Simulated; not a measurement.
# Mode Grüneisen parameters of RbCl

RbCl (space group Fm3̄m, No. 225); a = 6.377 Å. Phonons computed with LDA by density-functional perturbation theory on 4 × 4 × 4 wavevectors (a plane-wave cutoff of 420 eV and 8 × 8 × 8 k-points).

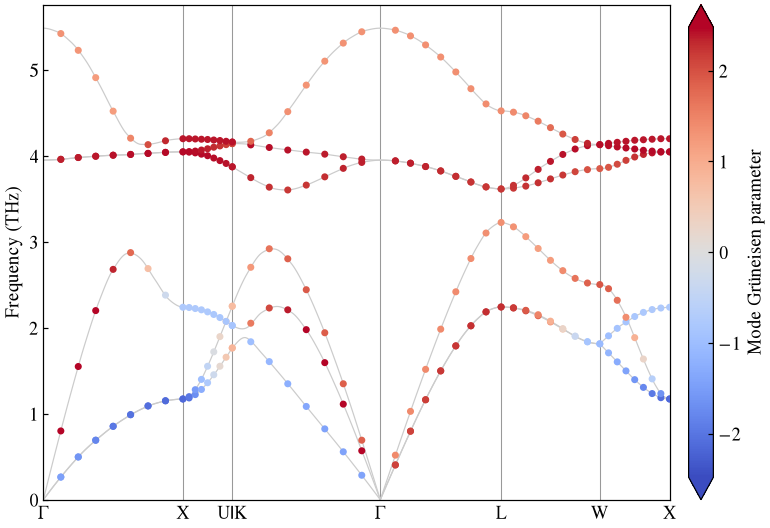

The Grüneisen parameter of a mode, −d ln ω / d ln V, tells how its frequency responds to a change of volume; here it comes from phonons at 98.5 and 101.5 % of the volume. Apart from Γ itself it runs on this path from −2.14 (at X, 1.17 THz) to 2.55 (between Γ and K, about 37 % of the way from Γ, 1.59 THz). 24 % of the points are negative: these modes stiffen as the crystal expands, and where they dominate, at low temperature, they can make it contract on heating.

The run (DFPT phonons, LDA, RbCl, 2 atoms, k-mesh 8×8×8, cutoff 420 eV, q-mesh 4×4×4) took 60 s on 4 threads of Arm Neoverse V2, shared host.
